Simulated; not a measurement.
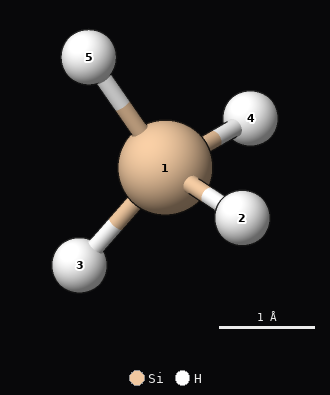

The starting structure (ball-and-stick view, seen at a tilt; atoms are numbered from 1 in the order of the input). Bond lengths as drawn: H–Si 1.48 to 1.49 Å.

# Run report: SiH4, geometry relaxation

SiH4, computed with RKS PBE0-D4/def2-TZVP.

Figures and captions count atoms from 1; the log counts them from 0 in places.

**The program's output**
```
Functional definition: PBE0
  name "PBE0"
  cite "Adamo & Barone, J. Chem. Phys. 110, 6158 (1999) doi:10.1063/1.478522"
  cite "Perdew, Burke & Ernzerhof, Phys. Rev. Lett. 77, 3865 (1996) doi:10.1103/PhysRevLett.77.3865"
  parent pbe
  parameter a = 0.25
  parameter kappa = 0.804
  parameter beta = 0.06672455060314922
  exchange = (1 - a)*pbe_x(kappa = kappa, mu = beta*pi^2/3) + a*exact_x
  correlation = pbe_c(beta = beta)
444 factors; their error is unknown
mean field evaluation 1: about -7938.7799 eV, gradient 8.5e0 eV
mean field evaluation 2: about -7939.0000 eV, gradient 3.9e0 eV
mean field evaluation 4: about -7939.0449 eV, gradient 8.1e-2 eV
mean field evaluation 8: about -7939.0781 eV, gradient 1.2e-3 eV
mean field -7939.07812419 eV, -291.7557397635 hartree, gradient 2.0e-5 eV, S^2 0.000000; 0 other end points of the search recorded, 0 dependent functions left out
the calculation of the forces begins
reference -7939.07815096 eV, -291.7557407473 hartree; 9, 9 occupied and 52, 52 virtual orbitals, 444 factors
relax step   1: F+E_penalty+E_count = -7939.11270712 eV  Δ(F+E_penalty+E_count) = +0.000e0 eV  max|allowed force component| = 3.746e-1 eV/Å  Δτ_max = 0.0000 Å  (18 SCF iters, accepted)
these checks for a lower state are left out or cut short: starts, cluster_reference, orbital_swaps, neighbouring_geometries, increment
444 factors; their error is unknown
mean field evaluation 16: about -7939.0849 eV, gradient 2.9e-5 eV
mean field -7939.08488933 eV, -291.7559883777 hartree, gradient 2.9e-5 eV, S^2 0.000000; 0 other end points of the search recorded, 0 dependent functions left out
the calculation of the forces begins
reference -7939.08491622 eV, -291.7559893660 hartree; 9, 9 occupied and 52, 52 virtual orbitals, 444 factors
relax step   2: F+E_penalty+E_count = -7939.11947172 eV  Δ(F+E_penalty+E_count) = -6.765e-3 eV  max|allowed force component| = 5.934e-2 eV/Å  Δτ_max = 0.0280 Å  (19 SCF iters, accepted)
these checks for a lower state are left out or cut short: starts, cluster_reference, orbital_swaps, neighbouring_geometries, increment
444 factors; their error is unknown
mean field -7939.08538181 eV, -291.7560064760 hartree, gradient 2.8e-5 eV, S^2 0.000000; 0 other end points of the search recorded, 0 dependent functions left out
the calculation of the forces begins
reference -7939.08540867 eV, -291.7560074633 hartree; 9, 9 occupied and 52, 52 virtual orbitals, 444 factors
relax step   3: F+E_penalty+E_count = -7939.11996232 eV  Δ(F+E_penalty+E_count) = -4.906e-4 eV  max|allowed force component| = 1.080e-2 eV/Å  Δτ_max = 0.0081 Å  (21 SCF iters, accepted)
these checks for a lower state are left out or cut short: starts, cluster_reference, orbital_swaps, neighbouring_geometries, increment
444 factors; their error is unknown
mean field -7939.08539416 eV, -291.7560069301 hartree, gradient 2.9e-5 eV, S^2 0.000000; 0 other end points of the search recorded, 0 dependent functions left out
the calculation of the forces begins
reference -7939.08542103 eV, -291.7560079174 hartree; 9, 9 occupied and 52, 52 virtual orbitals, 444 factors
relax step   4: F+E_penalty+E_count = -7939.11997555 eV  Δ(F+E_penalty+E_count) = -1.323e-5 eV  max|allowed force component| = 5.060e-4 eV/Å  Δτ_max = 0.0006 Å  (14 SCF iters, accepted)
444 factors; their error is unknown
mean field evaluation 32: about -7939.0854 eV, gradient 1.2e-1 eV
```

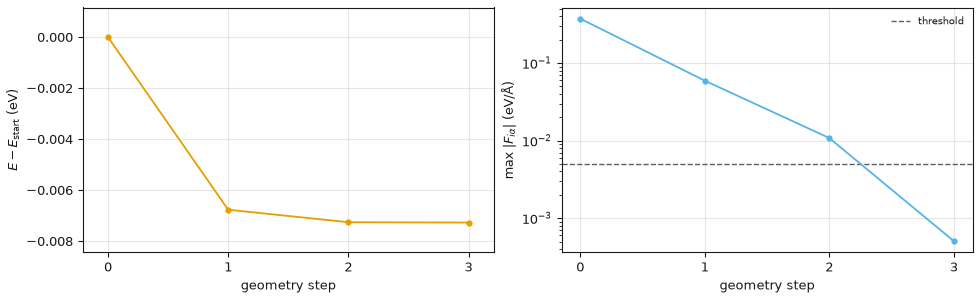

Progress of the relaxation, step by step (the first geometry is step 0 here and step 1 in the log).

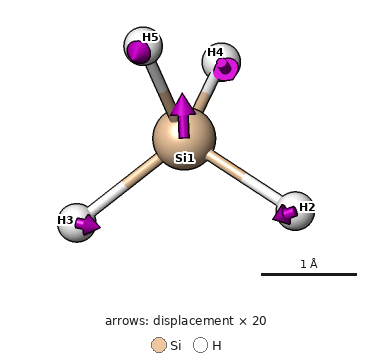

The starting structure with the displacements as pink arrows, magnified 20 times (ball-and-stick view, seen at a tilt). The two geometries are laid on each other by the best rigid fit. Si1 moves most after the best rigid fit: 0.025 Å. Largest moves by element: Si 0.025 Å, H 0.020 Å. Distances before and after: Si1–H2 1.480 → 1.485 Å. Among the angles that change: H4–Si1–H5 106.6° → 109.5°, H2–Si1–H3 111.8° → 109.5°. The energy falls by 0.007 eV in 3 geometry steps. Largest force component: 0.37 eV/Å at the start, 0.00051 eV/Å at the end. (Atoms are counted from 1 in the order of the input.)

```
mean field -7939.08539416 eV, -291.7560069301 hartree, gradient 2.9e-5 eV, S^2 0.000000; 1 other end points of the search recorded, 0 dependent functions left out
the calculation of the forces begins
reference -7939.08542103 eV, -291.7560079174 hartree; 9, 9 occupied and 52, 52 virtual orbitals, 444 factors
Total energy: -7939.12000242 eV, -291.7572787601 hartree
Atom 0 at     0.025137    -0.206608    -1.839840 Å, force     0.000181     0.000146     0.000037 eV/Å
Atom 1 at     0.159718    -1.620837    -1.408324 Å, force     0.000034    -0.000496     0.000139 eV/Å
Atom 2 at    -1.386272     0.226561    -1.682833 Å, force    -0.000506     0.000140     0.000046 eV/Å
Atom 3 at     0.425007    -0.083658    -3.264404 Å, force     0.000124     0.000059    -0.000294 eV/Å
Atom 4 at     0.902096     0.651504    -1.003777 Å, force     0.000167     0.000151     0.000072 eV/Å
Dipole moment:    -0.000000    -0.000000    -0.000004 e Å
```

**Trajectory as extended XYZ (Å, eV, eV/Å), 4 frames, from step=1 to step=4**
```
5
Properties=species:S:1:pos:R:3:forces:R:3 step=1 energy=-7939.11271
Si    0.0061   -0.2211   -1.8341    0.3746   0.2913  -0.0584
H     0.1712   -1.6287   -1.4078   -0.0738  -0.0712   0.0311
H    -1.3923    0.2389   -1.6850   -0.0925  -0.0511   0.0278
H     0.4351   -0.0736   -3.2498   -0.0840  -0.0693  -0.0149
H     0.9056    0.6514   -1.0224   -0.1243  -0.0996   0.0143
5
Properties=species:S:1:pos:R:3:forces:R:3 step=2 energy=-7939.11947
Si    0.0277   -0.2047   -1.8412    0.0277   0.0227   0.0103
H     0.1572   -1.6177   -1.4092    0.0165  -0.0275   0.0066
H    -1.3834    0.2235   -1.6829   -0.0275   0.0222  -0.0001
H     0.4217   -0.0872   -3.2698    0.0100   0.0142   0.0426
H     0.9025    0.6531   -0.9961   -0.0267  -0.0315  -0.0593
5
Properties=species:S:1:pos:R:3:forces:R:3 step=3 energy=-7939.11996
Si    0.0252   -0.2066   -1.8398   -0.0004  -0.0003   0.0000
H     0.1596   -1.6202   -1.4085    0.0013  -0.0108   0.0033
H    -1.3857    0.2264   -1.6829   -0.0107   0.0035   0.0012
H     0.4248   -0.0838   -3.2639    0.0033   0.0013  -0.0101
H     0.9018    0.6512   -1.0040    0.0066   0.0063   0.0056
5
Properties=species:S:1:pos:R:3:forces:R:3 step=4 energy=-7939.11998
Si    0.0251   -0.2066   -1.8398    0.0002   0.0001   0.0000
H     0.1597   -1.6208   -1.4083    0.0000  -0.0005   0.0001
H    -1.3863    0.2266   -1.6828   -0.0005   0.0001   0.0000
H     0.4250   -0.0837   -3.2644    0.0001   0.0001  -0.0003
H     0.9021    0.6515   -1.0038    0.0002   0.0002   0.0001
```

This output came from the following input.

**Input file**
```yaml
crystal:
  periodic: [false, false, false]
  atoms:
    - {symbol: Si, position_ang: [0.006098, -0.221091, -1.834125]}
    - {symbol: H, position_ang: [0.171186, -1.628734, -1.407807]}
    - {symbol: H, position_ang: [-1.392293, 0.238941, -1.684991]}
    - {symbol: H, position_ang: [0.435103, -0.073566, -3.249814]}
    - {symbol: H, position_ang: [0.905593, 0.651412, -1.022440]}
basis:
  gaussian: {orbitals: def2-TZVP}
hamiltonian: {xc: pbe0, dispersion: d4}
relax: {f_tol: 0.005, max_steps: 200}
```

Run as:
```bash
dft run in.yaml --threads 4 --pin off --events-out ev --progress --plain --max-ram 9574MiB
```

**Summary**

| quantity | value |
| --- | --- |
| outcome | converged |
| total energy | −7939.1200 eV |
| mean-field energy | −7939.0854 eV |
| dispersion energy | −0.0346 eV |
| SCF solution under orbital rotations | stable |
| largest force (length of the vector) at the end | 0.001 eV/Å |
| dipole moment | 0.00 D |
| hardware | 4 threads of Arm Neoverse V1, 23 GiB of memory available, shared host |
| wall time | 1.1 s (CPU time 3.5 s) |
| peak memory | 0.59 GiB |
